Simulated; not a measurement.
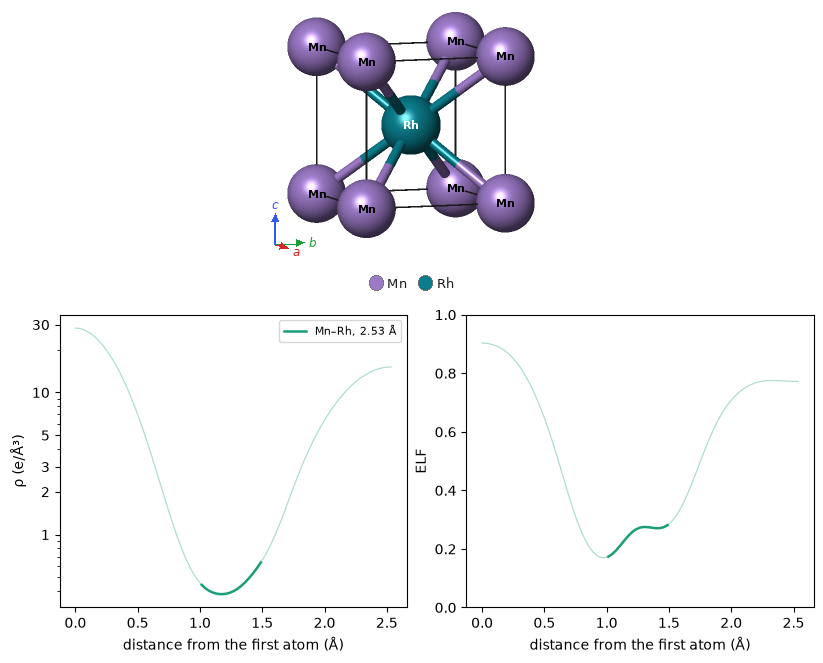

*MnRh. Valence pseudo-density and electron localisation function along straight lines between neighbouring atoms. Thin, pale parts lie inside the atomic spheres. The structure is drawn too.*

Space group Pm-3m; computed pressure about 15 GPa in this cell; spin-polarised.

All numbers below come from DFT PBEsol, scalar-relativistic, plane waves, PAW.

In a PAW calculation such maps are meaningful between the atoms, not at the nuclei.

Input

```
crystal:
  lattice:
    - [2.9650256181, 0.0, 0.0]
    - [0.0, 2.9650256181, 0.0]
    - [0.0, 0.0, 2.9650256181]
  atoms:
    - { symbol: Mn, position: [0.0, 0.0, 0.0], spin: 3.64 }
    - { symbol: Rh, position: [0.5, 0.5, 0.5], spin: 0.64 }
basis:
  ecutwfc: 420
kpoints:
  mp_grid: { grid: [14, 14, 14] }
hamiltonian:
  xc: pbesol
scf:
  occupations: { method: gaussian, width: 0.2 }
output:
  forces: true
  stress: true
  eigenvalues: true
  populations: true
  write_density: true
  write_potential: true
  elf: true
  volumetric_format: npy
magnetization:
  spin_polarized: true
relax:
  adjacent_minimum: "off"
  f_tol: 0.001
  max_steps: 60
  cell: { stress_tol: 0.02, p_target: 15.0 }
```

Run with:

```sh
dft run input.yaml --threads 1 --pin off --max-ram 3072MiB --backend cpu --events-out ev --progress --plain --runs-dir out
```

Below, planes, directions and counts refer to the conventional cell (a = 2.93 Å, b = 2.93 Å, c = 2.93 Å, α = 90.00°, β = 90.00°, γ = 90.00°).

The fields are those of the run's last geometry, not of the input's.

### What can be read from the curves?

Mn–Rh (2.53 Å): ρ at the midpoint is about 0.4 e/Å³; the ELF is about 0.25 at the midpoint (no localised pair shows between them).

The PBEsol cell relaxation behind this (2 atoms in its input) took 47 s (wall time) on one thread of Arm Neoverse V2, with a peak memory of 0.41 GiB. The host was shared, and the program was a development build.
